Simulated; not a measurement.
Single-point calculation of Cu6O (part 1 of 2)

System: Cu6O (slab, 7 atoms in the cell).
Method: DFT, PBEsol, plane waves, PAW, Ueff = 1 eV on Cu d, no spin polarisation.

The structure derives from an entry of the Crystallography Open Database. Figures and captions count atoms from 1; the log counts them from 0 in places.

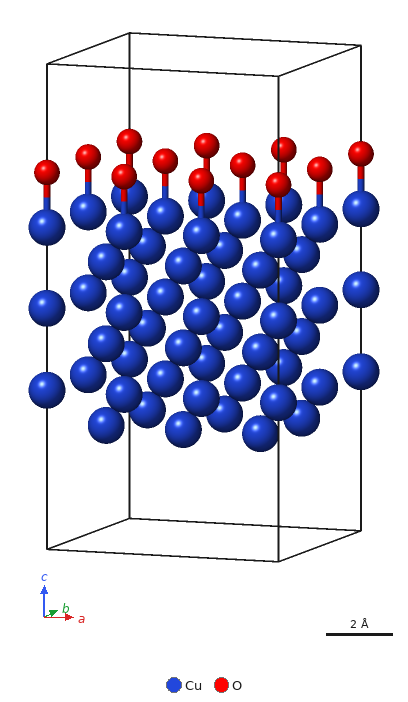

Figure 1. The structure as given in the input (ball-and-stick view of the 3 × 2 repeat of the cell, with the vacuum cut short, seen slightly off an axis). An atom can appear more than once, as a periodic image.

**Key numbers**

```tsv
quantity	value
outcome	converged
electrons treated	120
free energy	−40087.9421 eV
Fermi energy	0.841 eV
gap on the k-point mesh	none (metallic)
largest force (length of the vector)	0.440 eV/Å
hardware	2 threads of Intel Xeon @ 2.50GHz (Skylake/Cascade Lake), 192 GiB of memory available, shared host
wall time	1.8 min (CPU time 3.6 min)
peak memory	0.85 GiB
```

**Remarks**

Settings chosen away from the usual ones: scf.occupations.method set to fermi_dirac (from gaussian); scf.occupations.width set to 0.005 (from 0.1); hamiltonian.hubbard set to {"sites": [{"species": "Cu", "l": "d", "u_eff": 1.0}], "double_counting": "amf"}; scf.mixing.preconditioner set to none. The run has no spin polarisation, so a magnetic state may lie lower.

**Input file**
```yaml
crystal:
  lattice:
    - [2.5196845176, 0.0, 0.0]
    - [0.0, 3.5633720176, 0.0]
    - [0.0, 0.0, 25.2992112939]
  atoms:
    - { symbol: Cu, position: [0.5, 0.5, 0.3359788533] }
    - { symbol: Cu, position: [0.0, 0.0, 0.3857765425] }
    - { symbol: Cu, position: [0.5, 0.5, 0.4355742315] }
    - { symbol: Cu, position: [0.0, 0.0, 0.4856733834] }
    - { symbol: Cu, position: [0.5, 0.5, 0.5354676094] }
    - { symbol: Cu, position: [0.0, 0.0, 0.5843983777] }
    - { symbol: O, position: [0.0, 0.0, 0.6513755404] }
basis:
  ecutwfc: 420
kpoints:
  mp_grid: { grid: [11, 8, 1] }
hamiltonian:
  xc: pbesol
  hubbard: { sites: [{ species: Cu, l: d, u_eff: 1.0 }], double_counting: amf }
scf:
  occupations: { method: fermi_dirac, width: 0.005 }
  mixing: { preconditioner: none }
output:
  forces: true
  eigenvalues: true
efield:
  axis: 3
  dipole_correction: true
  ramp_width: 0.04
```

Launched with:
```bash
dft run input.yaml --threads 2 --pin off --max-ram 5120MiB --backend cpu --events-out ev --progress --plain --runs-dir out
```

**Output**
```
Cu: projections on atomic orbitals take those of the free atom [Ne] 3s2 3p6 3d10 4s1, of charge +0.00 (hamiltonian.pseudopotentials.projection_atoms); the dataset's partial waves leave at most 2.0e-6 of an orbital's norm unspanned inside its sphere
O: projections on atomic orbitals take those of the free atom [He] 2s2 2p4, of charge +0.00 (hamiltonian.pseudopotentials.projection_atoms); the dataset's partial waves leave at most 1.9e-8 of an orbital's norm unspanned inside its sphere
Engine: dft, x86_64-unknown-linux-gnu
Pseudopotentials: kind: paw
Pseudopotential: Cu, paw, valence charge 19, recommended cutoff 420 eV (normal), Cu.paw
Pseudopotential: O, paw, valence charge 6, recommended cutoff 420 eV (normal), O.paw
Functional definition: PBEsol
  exchange = pbesol_x
  correlation = pbesol_c
Crystal: 7 atoms, lattice volume = 227.151 Å³
Basis set: ecut = 420 eV, 4439 PW (Γ), exchange–correlation on 36×48×360 points (8 copies of the dense FFT grid, shifted against one another)
Bands: 72, of which v1, the nominal top of the filled ones, is band 60 counted from 1 (59 counted from 0)
Symmetry: 4 space group operations
Space group: Pmm2 (ITA 25), of the structure as read, at distance tolerance 6.1e-5 Å
k-points: 30 of 88
Non-local potential: Cu, projectors of the file, l = 0: 3, l = 1: 2, l = 2: 3, l = 3: 1
Non-local potential: O, projectors of the file, l = 0: 2, l = 1: 2, l = 2: 1
PAW form: soft (Blöchl's): semilocal exchange-correlation on the pseudo side does not see the compensation charge
PAW frozen core: Cu, regenerated for the run's functional, and the local potential with it (the file was generated under x = pbe(κ = 0.804, μ = 0.2195149727645171), c = pbe(β = 0.06672455060314922))
PAW frozen core: O, regenerated for the run's functional, and the local potential with it (the file was generated under x = pbe(κ = 0.804, μ = 0.2195149727645171), c = pbe(β = 0.06672455060314922))
PAW one-centre angular grid: Cu, 590 points (default); XC on 64 Gauss nodes
PAW one-centre angular grid: O, 110 points (default); XC on 64 Gauss nodes
Initial density: superposition of atomic densities (neutral atoms: chi_scale 0, normalization atom)
Initial wavefunctions: pseudopotential atomic-orbital guess
Functional: x = pbesol(κ = 0.804, μ = 0.12345679012345678), c = pbesol(β = 0.046)
```
